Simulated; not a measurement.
**Charge state 0 of Cd_Mg in MgF2 (P4_2/mnm)**

One charge state (0) of a substitutional impurity in MgF2 (P4_2/mnm), run in a cell of 72 host atoms with 1 Mg taken out and 1 Cd put in.

Program: an electronic-structure code. Level of theory: plane-wave PAW DFT, PBEsol; relaxation and single points of a defect supercell. Results are calculated unless marked as measured.

## 1. Set-up

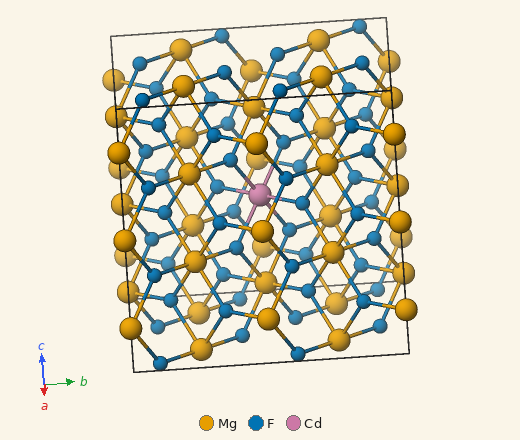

Start, viewed slightly off an axis; magnesium orange, fluorine blue, cadmium pink. Some periodic images of atoms are drawn too.

The cell holds 72 atoms: 23 Mg, 48 F and 1 Cd. Cell: a = 9.279 Å, b = 9.279 Å, c = 9.191 Å, α = 90.0°, β = 90.0°, γ = 90.0°. It derives from MgF2 (space group P4_2/mnm). Nearest the centre at fractional (0.500, 0.500, 0.667): Cd68 at 0.00 Å, F15 at 1.99 Å, F71 at 1.99 Å, F28 at 2.00 Å, F54 at 2.00 Å, F34 at 2.00 Å, F48 at 2.00 Å, Mg62 at 3.06 Å.

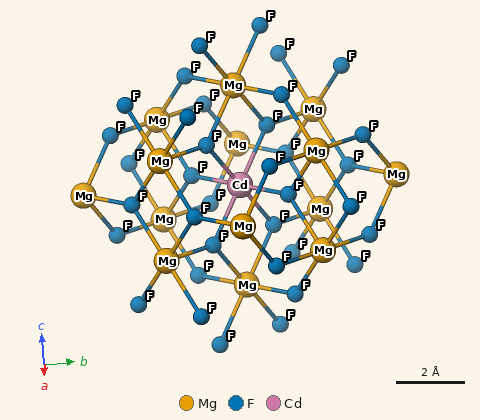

The atoms within 5 Å of the centre.

Known beforehand: the electronic dielectric constant, (2.03, 2.03, 2.06), and the static one, (5.73, 5.73, 4.84), from a response run on this crystal (DFPT, PBEsol) at that run's own cell.

The cell's shortest repeat is 9.2 Å.

## 2. Relaxation, PBEsol

Each atom starts 0.05 Å or so off its site in a random direction: a symmetric start keeps its symmetry, and would miss off-centre moves and Jahn–Teller distortions. Forces are taken at one point at (¼, ¼, ¼).

The input, q0.relax/input.yaml:

```yaml
crystal:
  lattice:
    - [9.27873723, 0.0, 0.0]
    - [0.0, 9.27873723, 0.0]
    - [0.0, 0.0, 9.19092355]
  atoms:
    - { symbol: Mg, position: [0.25, 0.25, 0.16666667] }
    - { symbol: Mg, position: [0.0, 0.0, 0.0] }
    - { symbol: F, position: [0.34826869, 0.34826869, 0.0] }
    - { symbol: F, position: [0.40173131, 0.09826869, 0.16666667] }
    - { symbol: F, position: [0.15173131, 0.15173131, 0.0] }
    - { symbol: F, position: [0.09826869, 0.40173131, 0.16666667] }
    - { symbol: Mg, position: [0.25, 0.25, 0.5] }
    - { symbol: Mg, position: [0.0, 0.0, 0.33333333] }
    - { symbol: F, position: [0.34826869, 0.34826869, 0.33333333] }
    - { symbol: F, position: [0.40173131, 0.09826869, 0.5] }
    - { symbol: F, position: [0.15173131, 0.15173131, 0.33333333] }
    - { symbol: F, position: [0.09826869, 0.40173131, 0.5] }
    - { symbol: Mg, position: [0.25, 0.25, 0.83333333] }
    - { symbol: Mg, position: [0.0, 0.0, 0.66666667] }
    - { symbol: F, position: [0.34826869, 0.34826869, 0.66666667] }
    - { symbol: F, position: [0.40173131, 0.09826869, 0.83333333] }
    - { symbol: F, position: [0.15173131, 0.15173131, 0.66666667] }
    - { symbol: F, position: [0.09826869, 0.40173131, 0.83333333] }
    - { symbol: Mg, position: [0.25, 0.75, 0.16666667] }
    - { symbol: Mg, position: [0.0, 0.5, 0.0] }
    - { symbol: F, position: [0.34826869, 0.84826869, 0.0] }
    - { symbol: F, position: [0.40173131, 0.59826869, 0.16666667] }
    - { symbol: F, position: [0.15173131, 0.65173131, 0.0] }
    - { symbol: F, position: [0.09826869, 0.90173131, 0.16666667] }
    - { symbol: Mg, position: [0.25, 0.75, 0.5] }
    - { symbol: Mg, position: [0.0, 0.5, 0.33333333] }
    - { symbol: F, position: [0.34826869, 0.84826869, 0.33333333] }
    - { symbol: F, position: [0.40173131, 0.59826869, 0.5] }
    - { symbol: F, position: [0.15173131, 0.65173131, 0.33333333] }
    - { symbol: F, position: [0.09826869, 0.90173131, 0.5] }
    - { symbol: Mg, position: [0.25, 0.75, 0.83333333] }
    - { symbol: Mg, position: [0.0, 0.5, 0.66666667] }
    - { symbol: F, position: [0.34826869, 0.84826869, 0.66666667] }
    - { symbol: F, position: [0.40173131, 0.59826869, 0.83333333] }
    - { symbol: F, position: [0.15173131, 0.65173131, 0.66666667] }
    - { symbol: F, position: [0.09826869, 0.90173131, 0.83333333] }
    - { symbol: Mg, position: [0.75, 0.25, 0.16666667] }
    - { symbol: Mg, position: [0.5, 0.0, 0.0] }
    - { symbol: F, position: [0.84826869, 0.34826869, 0.0] }
    - { symbol: F, position: [0.90173131, 0.09826869, 0.16666667] }
    - { symbol: F, position: [0.65173131, 0.15173131, 0.0] }
    - { symbol: F, position: [0.59826869, 0.40173131, 0.16666667] }
    - { symbol: Mg, position: [0.75, 0.25, 0.5] }
    - { symbol: Mg, position: [0.5, 0.0, 0.33333333] }
    - { symbol: F, position: [0.84826869, 0.34826869, 0.33333333] }
    - { symbol: F, position: [0.90173131, 0.09826869, 0.5] }
    - { symbol: F, position: [0.65173131, 0.15173131, 0.33333333] }
    - { symbol: F, position: [0.59826869, 0.40173131, 0.5] }
    - { symbol: Mg, position: [0.75, 0.25, 0.83333333] }
    - { symbol: Mg, position: [0.5, 0.0, 0.66666667] }
    - { symbol: F, position: [0.84826869, 0.34826869, 0.66666667] }
    - { symbol: F, position: [0.90173131, 0.09826869, 0.83333333] }
    - { symbol: F, position: [0.65173131, 0.15173131, 0.66666667] }
    - { symbol: F, position: [0.59826869, 0.40173131, 0.83333333] }
    - { symbol: Mg, position: [0.75, 0.75, 0.16666667] }
    - { symbol: Mg, position: [0.5, 0.5, 0.0] }
    - { symbol: F, position: [0.84826869, 0.84826869, 0.0] }
    - { symbol: F, position: [0.90173131, 0.59826869, 0.16666667] }
    - { symbol: F, position: [0.65173131, 0.65173131, 0.0] }
    - { symbol: F, position: [0.59826869, 0.90173131, 0.16666667] }
    - { symbol: Mg, position: [0.75, 0.75, 0.5] }
    - { symbol: Mg, position: [0.5, 0.5, 0.33333333] }
    - { symbol: F, position: [0.84826869, 0.84826869, 0.33333333] }
    - { symbol: F, position: [0.90173131, 0.59826869, 0.5] }
    - { symbol: F, position: [0.65173131, 0.65173131, 0.33333333] }
    - { symbol: F, position: [0.59826869, 0.90173131, 0.5] }
    - { symbol: Mg, position: [0.75, 0.75, 0.83333333] }
    - { symbol: Cd, position: [0.5, 0.5, 0.66666667] }
    - { symbol: F, position: [0.84826869, 0.84826869, 0.66666667] }
    - { symbol: F, position: [0.90173131, 0.59826869, 0.83333333] }
    - { symbol: F, position: [0.65173131, 0.65173131, 0.66666667] }
    - { symbol: F, position: [0.59826869, 0.90173131, 0.83333333] }
  host:
    repeats: [2, 2, 3]
    atoms:
      - { symbol: Mg, position: [0.5, 0.5, 0.5] }
      - { symbol: Mg, position: [0.0, 0.0, 0.0] }
      - { symbol: F, position: [0.69653738, 0.69653738, 0.0] }
      - { symbol: F, position: [0.80346262, 0.19653738, 0.5] }
      - { symbol: F, position: [0.30346262, 0.30346262, 0.0] }
      - { symbol: F, position: [0.19653738, 0.80346262, 0.5] }
basis:
  ecutwfc: 420
  xc_grid: 2
hamiltonian:
  xc: pbesol
  pseudopotentials: { kind: paw, paw: { folder: soft_1 }, xc_functional: pbe }
kpoints:
  mp_grid: { grid: [1, 1, 1], shift: [0.25, 0.25, 0.25] }
scf:
  occupations: { method: fixed }
  max_iter: 80
output:
  forces: true
  charged_corrections:
    epsilon: [2.03, 2.03, 2.06]
    static_epsilon: [5.73, 5.73, 4.84]
    defect_position: [0.5, 0.5, 0.666667]
relax:
  f_tol: 0.02
  max_steps: 80
  random_displacement: { amplitude: 0.05, seed: 3851 }
checkpoint:
  write: "../q0.relax.run"
  compress: false
  write_wavefunctions: true
  write_every: 100000
```

On the command line:

```console
$ dft run input.yaml --threads 4 --pin off --max-ram 7536MiB --backend cpu --events-out ev --progress --plain --runs-dir out
```

Numbers of over 12 decimals in the logs are rounded to 6 here.

What it wrote:

```text
[... repeated set-up lines and file paths are left out, and long positions are rounded to six places ...]
Engine: dft, aarch64-unknown-linux-gnu
Pseudopotentials: kind: paw
Pseudopotential: Mg, paw, valence charge 10, recommended cutoff 420 eV (normal), soft_1/Mg.paw
Pseudopotential: F, paw, valence charge 7, recommended cutoff 420 eV (normal), soft_1/F.paw
Pseudopotential: Cd, paw, valence charge 20, recommended cutoff 420 eV (normal), soft_1/Cd.paw
Functional definition: PBEsol
  exchange = pbesol_x
  correlation = pbesol_c
Crystal: 72 atoms, lattice volume = 791.292 Å³
Basis set: ecut = 420 eV, 15483 PW (Γ), exchange–correlation on 128×128×128 points (8 copies of the dense FFT grid, shifted against one another)
Bands: 365, of which v1, the nominal top of the filled ones, is band 293 counted from 1 (292 counted from 0)
Symmetry: 1 space group operations
k-points: 1
Non-local potential: Mg, projectors of the file, l = 0: 3, l = 1: 2, l = 2: 1
Non-local potential: F, projectors of the file, l = 0: 2, l = 1: 2, l = 2: 1
Non-local potential: Cd, projectors of the file, l = 0: 3, l = 1: 2, l = 2: 2, l = 3: 1
PAW form: soft (Blöchl's): semilocal exchange-correlation on the pseudo side does not see the compensation charge
PAW frozen core: Mg, regenerated for the run's functional, and the local potential with it (the file was generated under x = pbe(κ = 0.804, μ = 0.219515), c = pbe(β = 0.066725))
PAW frozen core: F, regenerated for the run's functional, and the local potential with it (the file was generated under x = pbe(κ = 0.804, μ = 0.219515), c = pbe(β = 0.066725))
PAW frozen core: Cd, regenerated for the run's functional, and the local potential with it (the file was generated under x = pbe(κ = 0.804, μ = 0.219515), c = pbe(β = 0.066725))
PAW one-centre angular grid: Mg, 110 points (default); XC on 64 Gauss nodes
PAW one-centre angular grid: F, 110 points (default); XC on 64 Gauss nodes
PAW one-centre angular grid: Cd, 590 points (default); XC on 64 Gauss nodes
Initial density: superposition of atomic densities (chi_scale 0.1, normalization cell, long waves kept (reshape's long-wave potential 0.54 eV rms))
Initial wavefunctions: pseudopotential atomic-orbital guess
Functional: x = pbesol(κ = 0.804, μ = 0.123457), c = pbesol(β = 0.046)
SCF iter   1: F=—  HF=-90730.547295 eV  |F-HF|=—  |Δ(HF+E_count)|=         —  Δρ=1.25e-1  dr2=9.29e1  ethr=3.10e-3  ⟨swp⟩=5.0  Hψ=1082  notcnv=0  defer=70
preconditioner: auto → Resta (q_TF=auto, 2.595 Å⁻¹)  ε∞=3.0  [insulator: Δε(μ)=4.694 eV  Ē_g=18.529 eV  n_scr=250 (ndim 8)  ℏωp=26.2 eV  f_vac=0.006  ε∞_Penn≈3.0]
SCF iter   2: F=—  HF=-90700.531798 eV  |F-HF|=—  |Δ(HF+E_count)|=    3.00e1  Δρ=4.83e-2  dr2=1.72e1  ethr=3.10e-3  ⟨swp⟩=3.0  Hψ=838  notcnv=0  defer=70
SCF iter   3: F=—  HF=-90696.842447 eV  |F-HF|=—  |Δ(HF+E_count)|=    3.69e0  Δρ=1.91e-2  dr2=3.29e0  ethr=2.93e-3  ⟨swp⟩=2.0  Hψ=544  notcnv=0  defer=68
SCF iter   4: F=—  HF=-90696.063130 eV  |F-HF|=—  |Δ(HF+E_count)|=   7.79e-1  Δρ=4.78e-3  dr2=2.20e-1  ethr=5.61e-4  ⟨swp⟩=2.0  Hψ=664  notcnv=0  defer=68
SCF iter   5: F=—  HF=-90696.050013 eV  |F-HF|=—  |Δ(HF+E_count)|=   1.31e-2  Δρ=1.73e-3  dr2=1.89e-2  ethr=3.75e-5  ⟨swp⟩=2.0  Hψ=542  notcnv=0  defer=70
SCF iter   6: F=—  HF=-90696.059991 eV  |F-HF|=—  |Δ(HF+E_count)|=   9.98e-3  Δρ=7.16e-4  dr2=2.61e-3  ethr=3.23e-6  ⟨swp⟩=3.0  Hψ=593  notcnv=0  defer=70
SCF iter   7: F=—  HF=-90696.062750 eV  |F-HF|=—  |Δ(HF+E_count)|=   2.76e-3  Δρ=2.58e-4  dr2=3.25e-4  ethr=4.46e-7  ⟨swp⟩=2.0  Hψ=592  notcnv=0  defer=70
SCF iter   8: F=—  HF=-90696.062860 eV  |F-HF|=—  |Δ(HF+E_count)|=   1.10e-4  Δρ=8.44e-5  dr2=3.69e-5  ethr=5.54e-8  ⟨swp⟩=2.0  Hψ=590  notcnv=0  defer=70
SCF iter   9: F=-90696.062898 eV  HF=-90696.062895 eV  |F-HF|=2.65e-6  |Δ(HF+E_count)|=   3.46e-5  Δρ=1.67e-5  dr2=1.96e-6  ethr=1.71e-9  ⟨swp⟩=4.0  Hψ=1152  notcnv=0
SCF 1 converged in 9 iterations: F = -90696.062898 eV  dr2 = 1.96e-6
  greatest PAW one-centre occupation: 1.001 electrons in one spin orbital (limit 2), on the Cd atom at site 67 (counted from 0), in its partial waves of l = 1
relax step   1: F+E_penalty+E_count = -90696.06289750 eV  Δ(F+E_penalty+E_count) = +0.000e0 eV  max|allowed force component| = 3.623e0 eV/Å  Δτ_max = 0.0000 Å  (9 SCF iters, dr2 threshold 1.00e-5 eV, accepted)
[... the SCF cycles and remarks between the steps are left out from here to the last step ...]
relax step   2: F+E_penalty+E_count = -90697.71958560 eV  Δ(F+E_penalty+E_count) = -1.657e0 eV  max|allowed force component| = 1.112e0 eV/Å  Δτ_max = 0.1172 Å  (5 SCF iters, dr2 threshold 1.00e-4 eV, accepted)
relax step   3: F+E_penalty+E_count = -90698.26369577 eV  Δ(F+E_penalty+E_count) = -5.441e-1 eV  max|allowed force component| = 1.557e-1 eV/Å  Δτ_max = 0.0744 Å  (5 SCF iters, dr2 threshold 7.73e-5 eV, accepted)
relax step   4: F+E_penalty+E_count = -90698.26975188 eV  Δ(F+E_penalty+E_count) = -6.056e-3 eV  max|allowed force component| = 1.467e-2 eV/Å  Δτ_max = 0.0168 Å  (6 SCF iters, dr2 threshold 1.52e-6 eV, accepted)
iter 1 solved again at ethr=4.05e-11 eV; its pass at ethr=3.10e-3 eV (dr2=2.37e-7 eV) is discarded
SCF iter   1: F=—  HF=-90698.269673 eV  |F-HF|=—  |Δ(HF+E_count)|=         —  Δρ=7.24e-6  dr2=2.40e-7  ethr=4.05e-11  ⟨swp⟩=1.0  Hψ=893  notcnv=0  defer=68
SCF iter   2: F=-90698.269752 eV  HF=-90698.269752 eV  |F-HF|=3.78e-10  |Δ(HF+E_count)|=   7.90e-5  Δρ=2.08e-6  dr2=3.25e-8  ethr=1.71e-11  ⟨swp⟩=3.0  Hψ=1258  notcnv=0
SCF 5 converged in 2 iterations: F = -90698.269752 eV  dr2 = 3.25e-8
relax step   5: F+E_penalty+E_count = -90698.26975199 eV  Δ(F+E_penalty+E_count) = -1.108e-7 eV  max|allowed force component| = 1.470e-2 eV/Å  Δτ_max = 0.0000 Å  (2 SCF iters, accepted)
NSCF: frozen V_eff on 1 k-points
the band table was solved once a step of the walk had ended and its energy, with any forces and stress, was formed, with the checks that follow a solve (1520 applications of the Hamiltonian). They found nothing against the state; [...]
SCF converged after 2 iterations
Free energy (F): -90698.269752 eV
Harris-Foulkes:  -90698.269752 eV  (|F-HF|=3.78e-10)
Internal energy: -90698.269752 eV  (E = F + TS)
E sigma→0 (E₀):  -90698.269752 eV
Fermi energy:    2.599359 eV
--- Per-component energies (eV) ---
  E_band       = -9945.539842
  E_kinetic    = 11623.153705
  E_local      = -68067.503396  (includes V_loc(G=0)·N_el)
  E_nonlocal   = 8821.590518
  E_hartree    = 24215.789898
  E_xc         = -4436.838155
  E_vxc        = -5725.667902  (∫ρ·V_xc dr)
  E_paw        = -20217.057244  (= ΣΔE_a)
  E_vpaw       = -5028.723874  (= ΣTr[D̂ρ^β])
  E_aug_tail   = 0.029534  (compensation charges beyond the density's cutoff)
  E_ewald      = -42641.167654
  E_core_change = 3.733042  (= ΣΔE_core)
  E_smearing   = -0.000000  (= −TS)
  E_closure    = -0.000000  (closes the sum)
  Σ components = -90698.269752   (vs F -90698.269752, Δ=0.00e0)
--- Forces (eV/Å), atoms counted from 1 ---
  atom   1  Mg    -0.00066494    -0.00010748    -0.00035740
  atom   2  Mg    -0.00030617     0.00137815     0.00032346
  [... 12 atoms left out ...]
  atom  15  F      0.00730082     0.00846731    -0.00050290
  [... 12 atoms left out ...]
  atom  28  F     -0.00281809     0.00284462    -0.00582971
  [... 5 atoms left out ...]
  atom  34  F     -0.00324526     0.00347679     0.00551286
  atom  35  F      0.00117291    -0.00032981    -0.00027131
  [... 12 atoms left out ...]
  atom  48  F      0.00345871    -0.00298681    -0.00605191
  [... 5 atoms left out ...]
  atom  54  F      0.00308632    -0.00203599     0.00555227
  [... 1 atom left out ...]
  atom  56  Mg     0.00003873     0.00146229     0.01372774
  [... 5 atoms left out ...]
  atom  62  Mg    -0.00066137     0.00114783    -0.01470123
  [... 5 atoms left out ...]
  atom  68  Cd     0.00261069    -0.00248422    -0.00088895
  [... 2 atoms left out ...]
  atom  71  F     -0.00732742    -0.00640175     0.00005554
  [... 1 atom left out ...]
  max |Σ_I F_I| component: 6.64e-5 eV/Å
--- Band table (eV) ---
  k-point 0: bands = ["-95.2526", "-68.0153", "-68.0151", "-67.9615", [... 357 left out ...] "18.0596", "18.0932", "18.1711", "18.1852"]
--- Relaxed structure (5 steps of the walk, 5 accepted, 0 SCFs on fresh bases) ---
  F+E_penalty+E_count = -90698.26975199 eV   max|allowed force component| = 1.470e-2 eV/Å
  atoms:
    - { symbol: Mg, position: [0.250886, 0.251071, 0.166611] }
    - { symbol: Mg, position: [0.000284, 0.000443, 0.001256] }
    [... 12 atoms left out ...]
    - { symbol: F, position: [0.336846, 0.336993, 0.666630] }
    [... 12 atoms left out ...]
    - { symbol: F, position: [0.395689, 0.605096, 0.480632] }
    [... 5 atoms left out ...]
    - { symbol: F, position: [0.395692, 0.605094, 0.852677] }
    - { symbol: F, position: [0.154354, 0.651141, 0.666617] }
    [... 12 atoms left out ...]
    - { symbol: F, position: [0.604750, 0.395885, 0.480807] }
    [... 5 atoms left out ...]
    - { symbol: F, position: [0.604761, 0.395850, 0.852514] }
    [... 1 atom left out ...]
    - { symbol: Mg, position: [0.500287, 0.500409, 0.004998] }
    [... 5 atoms left out ...]
    - { symbol: Mg, position: [0.500305, 0.500445, 0.328312] }
    [... 5 atoms left out ...]
    - { symbol: Cd, position: [0.500113, 0.500636, 0.666670] }
    [... 2 atoms left out ...]
    - { symbol: F, position: [0.663795, 0.663859, 0.666624] }
    [... 1 atom left out ...]
```

Elapsed: 65 s, on 4 threads of Arm Neoverse V1, shared host; peak memory 1.9 GiB.

Step by step:

| step | energy less that of the first step (eV) | largest force component (eV/Å) |
| --- | --- | --- |
| 1 | 0.0000 | 3.6233 |
| 2 | -1.6567 | 1.1124 |
| 3 | -2.2008 | 0.1557 |
| 4 | -2.2069 | 0.0147 |
| 5 | -2.2069 | 0.0147 |

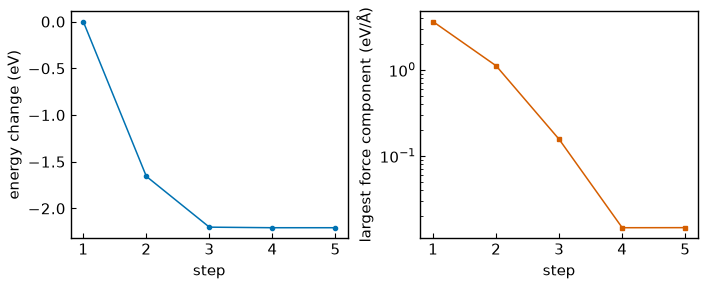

Energy and largest force along the relaxation.

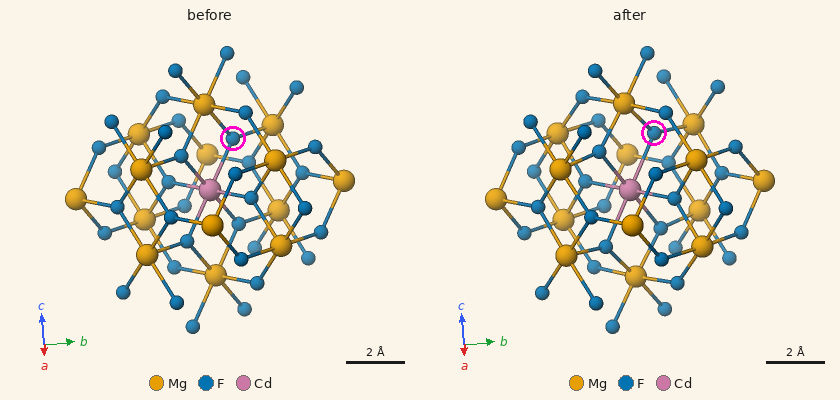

Before and after: the atoms that start within 5 Å of the centre. F34, which moves most, is ringed if it is among them.

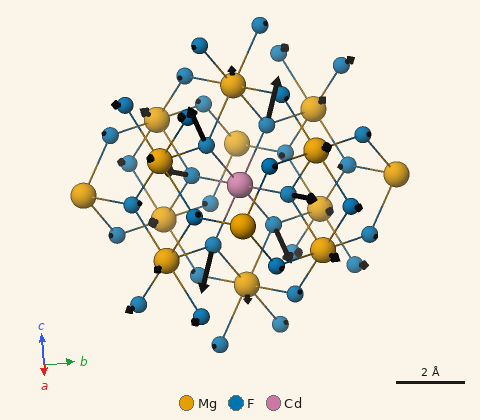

Displacements in the relaxation from the typed sites near the centre, exaggerated, the mean shift taken out; the longest in the cell stands for 0.20 Å.

The atoms that moved most (Å, from the sites as typed, ahead of the random displacement, the mean shift of all atoms taken out):

```
atom      dx      dy      dz  length
 F34  -0.059   0.059   0.178   0.197
 F28  -0.059   0.059  -0.178   0.196
 F54   0.058  -0.059   0.177   0.195
 F48   0.058  -0.059  -0.176   0.194
 F15  -0.109  -0.109   0.000   0.154
 F71   0.109   0.108   0.000   0.154
Mg61   0.042   0.042  -0.021   0.063
Mg13  -0.042  -0.042   0.021   0.063
```

The largest force component ends at 0.0147 eV/Å, within the tolerance of 0.02 eV/Å. The energy fell by 2.21 eV, counted from the randomly displaced start.

Neighbours of Cd68 at the end:

```csv
atom,distance (Å)
F71,2.145
F15,2.145
F34,2.191
F28,2.191
F48,2.192
F54,2.192
Mg56,3.110
Mg62,3.110
```

(Part 1 of 2 ends here.)

[Logs are printed without paths, hosts, clocks, repeated set-up lines and the standing remarks that a program may print on its own settings, such as how far it seeks lower states.]

[Hosts, paths, dates, database ids (printed as entryN), source tags and the programs' standing remarks are cut or masked in the printed files.]

[A defect's name tells the site on which it was built; relaxed atoms can leave that site.]

[For some hosts the program warned that the k-mesh of the response run may be too coarse for force constants and the static dielectric constant; such warnings are not shown here.]
